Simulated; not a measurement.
# The crystal structure of Bi₂SO₂

Bi₂SO₂ in the orthorhombic space group Pnnm, a = 3.983 Å, b = 12.081 Å and c = 3.886 Å. The picture shows the structure after relaxing cell and atoms with PBE.

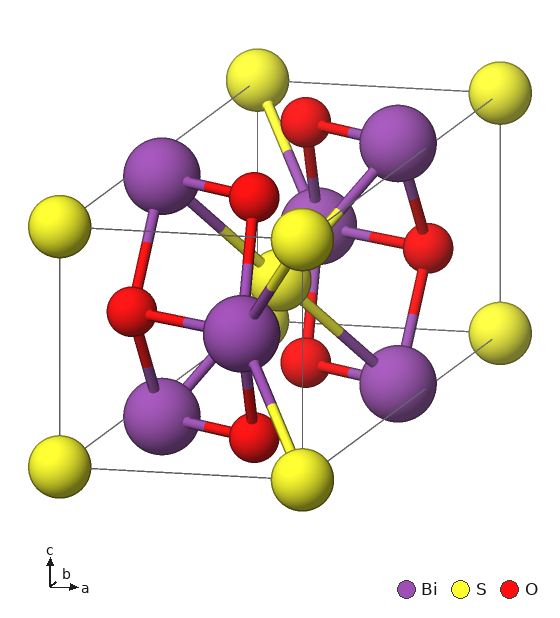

The picture shows more atoms than one cell owns: a corner is shared by eight cells, an edge by four and a face by two. That gives:

| element | place | drawn | share of each | atoms |
| --- | --- | --- | --- | --- |
| Bi | on a face | 4 | 1/2 | 2 |
| Bi | inside | 2 | 1 | 2 |
| S | at a corner | 8 | 1/8 | 1 |
| S | inside | 1 | 1 | 1 |
| O | on a face | 4 | 1/2 | 2 |
| O | inside | 2 | 1 | 2 |

So the cell holds 4 Bi, 2 S and 4 O, which is two formula units of Bi₂SO₂.

Its volume is 186.98 Å³ and the atoms in it weigh 964.04 u, so the density is 964.04 × 1.6605 / 186.98 = 8.56 g/cm³.

The run says nothing on whether this crystal structure is the stable one.

Run time: 72 s on 4 threads of Arm Neoverse V2, shared host (cell relaxation, PBE, Bi2SO2, 10 atoms, k-mesh 6×2×6, cutoff 420 eV).
